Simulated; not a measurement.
# Neighbours in Ta₂Cd₂O₇, shell by shell

Ta₂Cd₂O₇, cubic, space group Fd3̄m (No. 227), with a = 10.277 Å. The picture shows the structure after relaxing cell and atoms with LDA.

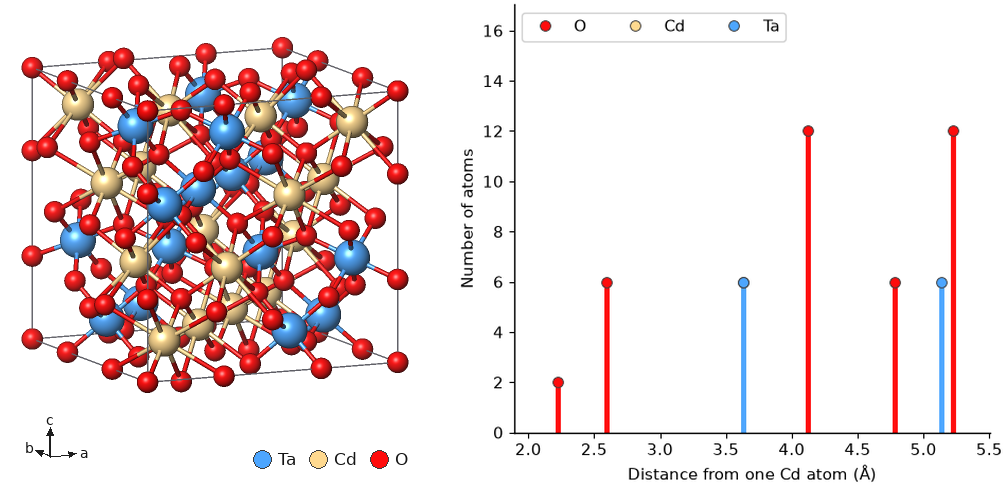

Counting outward from one Cd, the atoms come in shells: 2 O at 2.22 Å, 6 O at 2.60 Å, 6 Cd at 3.63 Å and 6 Ta at 3.63 Å. A pair distribution function has its peaks at these distances, each broadened by the atoms' motion. The nearest other Cd atoms lie 3.63 Å away, 1.63 times as far as the first shell.

| distance (Å) | element | atoms |
| --- | --- | --- |
| 2.225 | O | 2 |
| 2.597 | O | 6 |
| 3.633 | Cd | 6 |
| 3.633 | Ta | 6 |
| 4.124 | O | 12 |
| 4.783 | O | 6 |
| 5.138 | Ta | 6 |
| 5.223 | O | 12 |

Run time: 48 s on 4 threads of Arm Neoverse V1, shared host (cell relaxation, LDA, Ta2Cd2O7, 22 atoms, k-mesh 4×4×4, cutoff 420 eV).
